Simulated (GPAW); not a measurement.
# Si: how losses change with momentum transfer

Si (space group Fd3̄m, No. 227), a = 5.427 Å. GPAW computed the loss function with PBE in the random-phase approximation, with local fields, on 12 × 12 × 12 k-points and with Lorentzian lines of 0.40 eV full width. Each curve belongs to one momentum that the fast electron hands over, and is widened by a Gaussian of 0.8 eV, much as a spectrometer would do.

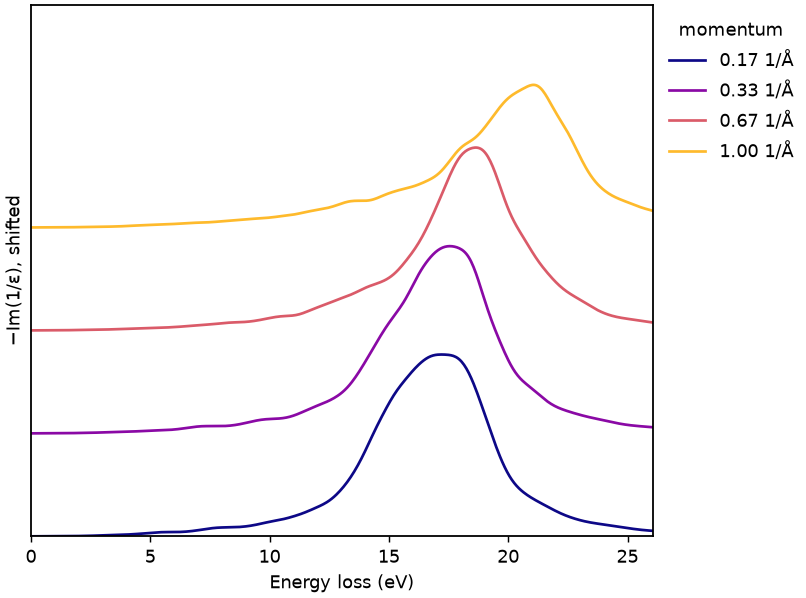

| momentum (1/Å) | highest point (eV) | its height |
| --- | --- | --- |
| 0.17 | 17.2 | 3.42 |
| 0.33 | 17.6 | 3.52 |
| 0.67 | 18.7 | 3.44 |
| 1.00 | 21.1 | 2.68 |

The highest point moves up with momentum, from 17.2 to 21.1 eV. Such a step can come from weight that passes from one maximum to another, rather than from one excitation that shifts. The momentum points along a body diagonal of the cube.

Small ripples in the curves can come from the mesh.

The crystal structure behind this run, an ordinary form of Si, was measured under non-ambient conditions.

Measured cost of this study's runs, whether or not they are used above (GPAW, PBE, Si, 2 atoms, cutoff 400 eV), all on 1 thread of Arm Neoverse V1, shared host:

| run | k-mesh | local-field cutoff | wall time |
| --- | --- | --- | --- |
| SCF | 7×7×7 | – | 3.6 s |
| states at fixed density | 12×12×12 | – | 31 s |
| loss spectrum | 12×12×12 | 80 eV | 28 s |

Each time is that of one step. Some steps read the files of earlier runs, which need not all be listed here.
